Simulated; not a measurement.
# Paramagnetic NMR shifts of NaTiSi₂O₆ against temperature

NaTiSi₂O₆ (space group P1̄, No. 2). Its Ti ions each carry a spin of 1/2, and some of their spin density reaches the other nuclei. That density was computed with PBEsol (U = 3 eV on Ti), relaxed atoms and all moments parallel, and scaled down to the polarisation that a field gives above the ordering temperature, as S(S + 1)/(T − θ), with θ set to zero, which leaves the size of the shifts rough.

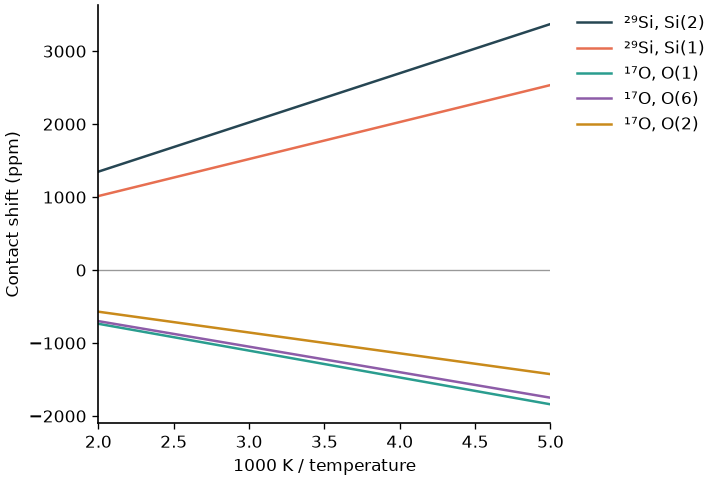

Of the nuclei drawn, Si(2) shifts most, from 3070 ppm at 220 K to 1410 ppm at 480 K. Nearest Ti atoms: two at 3.24 Å from Si(2); two at 3.25 Å from Si(1). With θ = 0 the plot gives straight lines through the origin (Curie's law). Where the moments couple, real lines miss it. Na is not drawn. Where the shift is negative, as on O(1), O(6) and O(2), the spin density at the nucleus points against the moments. A line that moves so with temperature is how one tells a paramagnetic shift from an ordinary chemical shift, which hardly moves. Orbital shifts and those from an anisotropic g aren't included. The moment is taken as spin alone, though Ti in this state can carry an orbital part.

Cost of the run (SCF and fields at the nuclei, PBEsol+U, spin-polarised, NaTiSi2O6, 20 atoms, k-mesh 5×4×4, cutoff 420 eV): 74 s of wall time on 4 threads of Arm Neoverse V1, shared host.
